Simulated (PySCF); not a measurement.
# SVWN5/cc-pVTZ run of N2O (nitrous oxide)

Aim: the vertical ionisation energy of N2O (nitrous oxide) at SVWN5/cc-pVTZ, from 2 runs. Input form: a Python script.

The results are computed with PySCF 2.14.0.

1 further run of the same task is left out (set aside as unsound or not needed).

**The experiment to reproduce.**

NIST CCCBDB quotes, for the gas: dipole moment 0.17 D.

How close the calculation comes is told below.

### Step 1. The molecule

N2O: 3 atoms, total charge 0, spin state singlet. As SMILES, `N#[N+][O-]`. The coordinates come from a PBE0-D4/def2-TZVP relaxation.

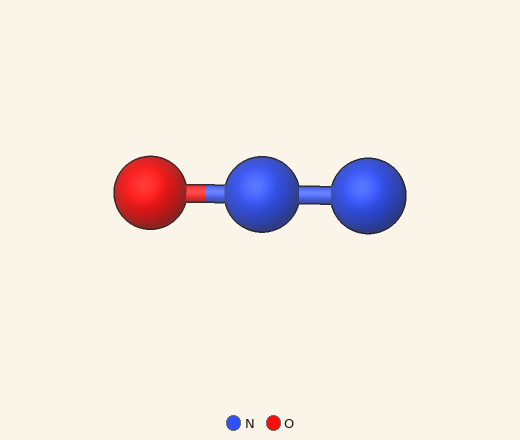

Viewed from a chosen angle; nitrogen blue, oxygen red.

### Step 2. The energy at SVWN5/cc-pVTZ

The input, input.xyz:

```xyz
3
N2O
N     -0.511700     1.001300    -0.167900
N     -0.008400     0.016500    -0.002800
O      0.520100    -1.017800     0.170700
```

The input, input.py:

```python
# N#[N+][O-]
from pyscf import gto, dft

mol = gto.M(
    atom='input.xyz',
    spin=0,
    basis='cc-pvtz',
    verbose=3,
    max_memory=1860,
)

mf = dft.RKS(mol, xc='svwn')
mf.conv_tol = 1e-10
mf.grids.level = 5
mf.kernel()
if not mf.converged:
    mf = mf.newton().run(mf.mo_coeff, mf.mo_occ)

e_final = mf.e_tot
print('Final energy', e_final)
```

Launch:

```bash
$ OMP_NUM_THREADS=1 python input.py
```

The log of the run:

```text
converged SCF energy = -183.360706335099
Final energy -183.3607063350986
```

Run time: 2.6 s. Hardware: 1 thread of AMD EPYC 9B45 (Zen 5), shared host; peak memory 0.28 GiB.

### Step 3. The doublet cation

The input, calc.py:

```python
from pyscf import gto, dft

mol = gto.Mole()
mol.atom = 'N -0.511700 1.001300 -0.167900; N -0.008400 0.016500 -0.002800; O 0.520100 -1.017800 0.170700'
mol.spin = 1
mol.max_memory = 1860
mol.basis = 'cc-pvtz'
mol.charge = 1
mol.verbose = 4
mol.build()

mf = dft.UKS(mol)
mf.xc = 'svwn'
mf.grids.level = 5
mf.conv_tol = 1e-10
mf.kernel()
if not mf.converged:
    mf = mf.newton().run(mf.mo_coeff, mf.mo_occ)

e_tot = mf.e_tot
print('E(%s) = %.9f' % ('SVWN5', e_tot))
```

Launch:

```bash
$ OMP_NUM_THREADS=1 python calc.py
```

The log of the run:

```text
PySCF version 2.14.0

[INPUT] num. atoms = 3
[INPUT] num. electrons = 21
[INPUT] charge = 1
[INPUT] spin (= nelec alpha-beta = 2S) = 1
[INPUT] symmetry False subgroup None
[INPUT] Mole.unit = angstrom
[INPUT] Symbol           X                Y                Z      unit          X                Y                Z       unit  Magmom
[INPUT]  1 N     -0.511700000000   1.001300000000  -0.167900000000 AA   -0.966972857940   1.892182768527  -0.317285016314 Bohr   0.0
[INPUT]  2 N     -0.008400000000   0.016500000000  -0.002800000000 AA   -0.015873699446   0.031180481055  -0.005291233149 Bohr   0.0
[INPUT]  3 O      0.520100000000  -1.017800000000   0.170700000000 AA    0.982846557386  -1.923363249582   0.322576249463 Bohr   0.0

nuclear repulsion = 61.3478617589491
number of shells = 27
number of NR pGTOs = 126
number of NR cGTOs = 90
basis = cc-pvtz
ecp = {}

******** <class 'pyscf.dft.uks.UKS'> ********
method = UKS
initial guess = minao
damping factor = 0
level_shift factor = 0
DIIS = <class 'pyscf.scf.diis.CDIIS'>
diis_start_cycle = 1
diis_space = 8
diis_damp = 0
SCF conv_tol = 1e-10
SCF conv_tol_grad = None
SCF max_cycles = 50
direct_scf = True
direct_scf_tol = 1e-13
number electrons alpha = 11  beta = 10
XC library pyscf.dft.libxc version 7.0.0
    S. Lehtola, C. Steigemann, M. J.T. Oliveira, and M. A.L. Marques.,  SoftwareX 7, 1–5 (2018)
XC functionals = svwn
    P. A. M. Dirac.,  Math. Proc. Cambridge Philos. Soc. 26, 376 (1930)
    F. Bloch.,  Z. Phys. 57, 545 (1929)
    S. H. Vosko, L. Wilk, and M. Nusair.,  Can. J. Phys. 58, 1200 (1980)
radial grids:
    Treutler-Ahlrichs [JCP 102, 346 (1995); DOI:10.1063/1.469408] (M4) radial grids

becke partition: Becke, JCP 88, 2547 (1988); DOI:10.1063/1.454033
pruning grids: <function nwchem_prune>
grids dens level: 5
symmetrized grids: False
atomic radii adjust function: <function treutler_atomic_radii_adjust>
small_rho_cutoff = 0
Set gradient conv threshold to 1e-05
tot grids = 127208
init E= -183.958903654012
[... the frontier-level lines of each cycle are left out ...]


cycle= 1 E= -182.757763206054  delta_E=  1.2  |g|= 0.512  |ddm|= 1.25
cycle= 2 E= -182.126656875714  delta_E= 0.631  |g|= 1.45  |ddm|=    1
cycle= 3 E= -182.789870090166  delta_E= -0.663  |g|= 0.456  |ddm|= 0.616



cycle= 4 E= -182.827487961849  delta_E= -0.0376  |g|= 0.338  |ddm|= 0.738



cycle= 5 E= -182.872758458296  delta_E= -0.0453  |g|= 0.0472  |ddm|= 0.148



cycle= 6 E= -182.870276085144  delta_E= 0.00248  |g|= 0.0995  |ddm|= 0.685



cycle= 7 E= -182.873208356219  delta_E= -0.00293  |g|= 0.0333  |ddm|= 0.685
cycle= 8 E= -182.873347168549  delta_E= -0.000139  |g|= 0.0266  |ddm|= 0.00446
cycle= 9 E= -182.873429093029  delta_E= -8.19e-05  |g|= 0.0215  |ddm|= 0.00261
cycle= 10 E= -182.873532901439  delta_E= -0.000104  |g|= 0.0122  |ddm|= 0.00444
cycle= 11 E= -182.873581797324  delta_E= -4.89e-05  |g|= 0.00158  |ddm|= 0.00504
cycle= 12 E= -182.873582669781  delta_E= -8.72e-07  |g|= 6.44e-05  |ddm|= 0.000785
cycle= 13 E= -182.873582671208  delta_E= -1.43e-09  |g|= 1.76e-05  |ddm|= 3.07e-05
cycle= 14 E= -182.873582671338  delta_E= -1.3e-10  |g|= 7.04e-06  |ddm|= 1.08e-05
cycle= 15 E= -182.87358267136  delta_E= -2.21e-11  |g|= 1.74e-06  |ddm|= 5.67e-06
Extra cycle  E= -182.873582671357  delta_E= 3.38e-12  |g|= 2.71e-06  |ddm|= 3.19e-06
converged SCF energy = -182.873582671357  <S^2> = 0.7544297  2S+1 = 2.0044248
E(SVWN5) = -182.873582671
```

It took 4.8 s on 1 thread of AMD EPYC 9B45 (Zen 5), shared host; peak memory 0.28 GiB.

### Step 4. Outcome

Level: SVWN5/cc-pVTZ.

| quantity | value |
| --- | --- |
| singlet N2O: total energy | -183.36071 Eh |
| singlet N2O: dipole moment | 0.19 D |
| singlet N2O: HOMO energy | -8.51 eV |
| singlet N2O: LUMO energy | -1.49 eV |
| singlet N2O: HOMO–LUMO gap | 7.03 eV |
| doublet cation: total energy | -182.87358 Eh |
| doublet cation: HOMO energy (highest over α and β) | -18.11 eV |
| doublet cation: LUMO energy (lowest over α and β) | -18.05 eV |
| doublet cation: ⟨S²⟩ | 0.754 |
| vertical ionisation energy (to the doublet cation) | 13.255 eV |

In words: The vertical ionisation energy comes to 13.26 eV (306 kcal/mol). The negative HOMO energy of the first species, 8.51 eV, lies 4.74 eV below that difference. Mulliken charges (singlet N2O) run from -0.15 on N1 to +0.29 on N2; they depend strongly on the basis. At SVWN5/cc-pVTZ: Experiment gives 0.17 D for the dipole moment (NIST CCCBDB), so the computed value is 0.02 D (10 %) too high. Mulliken charges (doublet cation) run from +0.24 on O3 to +0.52 on N2.
